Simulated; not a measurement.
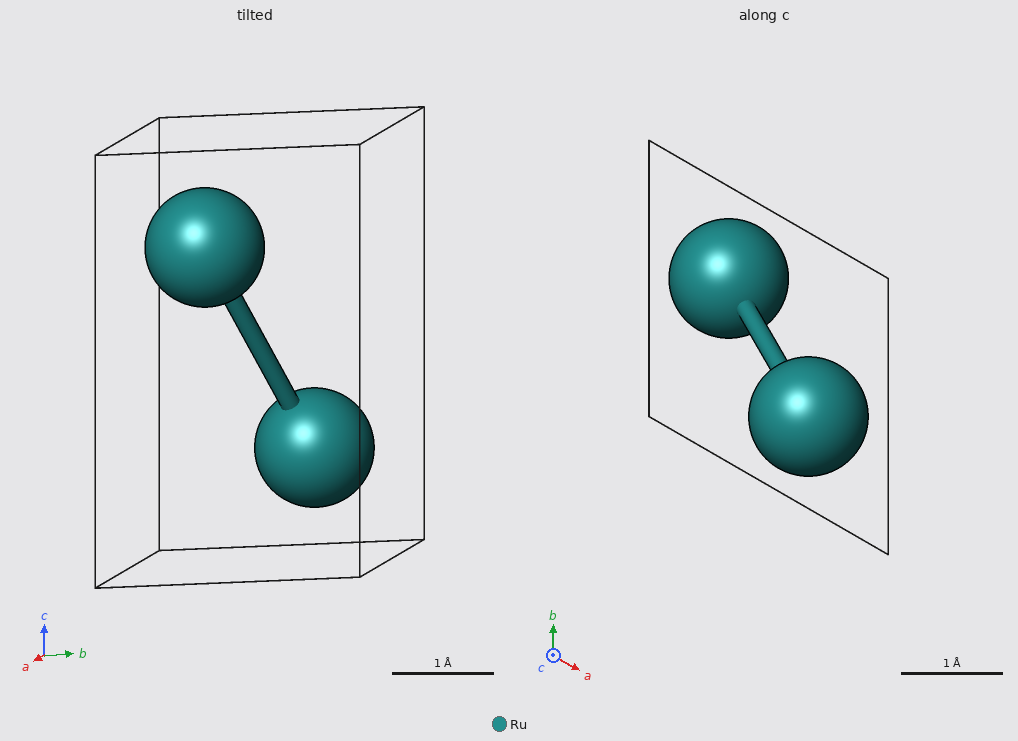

Shown here is a ball-and-stick view of the crystal, taken slightly off an axis and along the c axis. The conventional unit cell is outlined; an atom on or near a face, edge or corner is repeated at each equivalent position.

A stick is drawn for Ru–Ru up to 3.01 Å (cut-off distances).

Give the number of atoms in the outlined cell.

2 (ruthenium), counting shared atoms by their share.

To which lattice type does it belong?

Primitive hexagonal.

What kind of network do the bonds form?

The bonds build a three-dimensional framework.

Origin of the cell: a structure as deposited in the Crystallography Open Database. The cell was then strained or its atoms displaced on purpose. The atoms were relaxed in a fixed cell with DFT, PBE, plane-wave PAW, scalar-relativistic, frozen cores.

At this level of theory the cell isn't at rest (stretched, at -7 GPa), so its distances can differ from those at equilibrium, the more so the softer the solid.

The run behind this (2 atoms in its input) took 21 s of wall time on one thread of Intel Xeon at 2.5 GHz (Skylake/Cascade Lake), with a peak memory of 0.46 GiB. The host was shared, and the program was a development build.
